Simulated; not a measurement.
# Atoms in Al

Al, hexagonal, space group P6₃/mmc (No. 194), with a = 2.839 Å and c = 4.668 Å. This is the relaxed structure, by PBEsol.

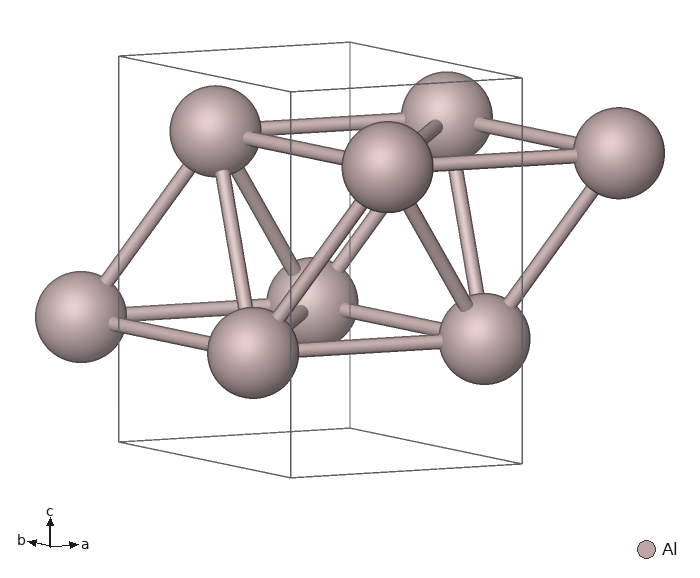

The frame is the conventional cell.

Each Al has twelve Al neighbours, 2.84–2.85 Å away, at the corners of an anticuboctahedron.

With 2 formula units in a cell of 32.6 Å³ the density is 2.75 g/cm³. This is not the usual form of Al, which has the space group Fm3̄m.

Run time: 4.4 s on 4 threads of Arm Neoverse V2, shared host (cell relaxation, PBEsol, Al, 2 atoms, k-mesh 15×15×8, cutoff 544.2 eV).
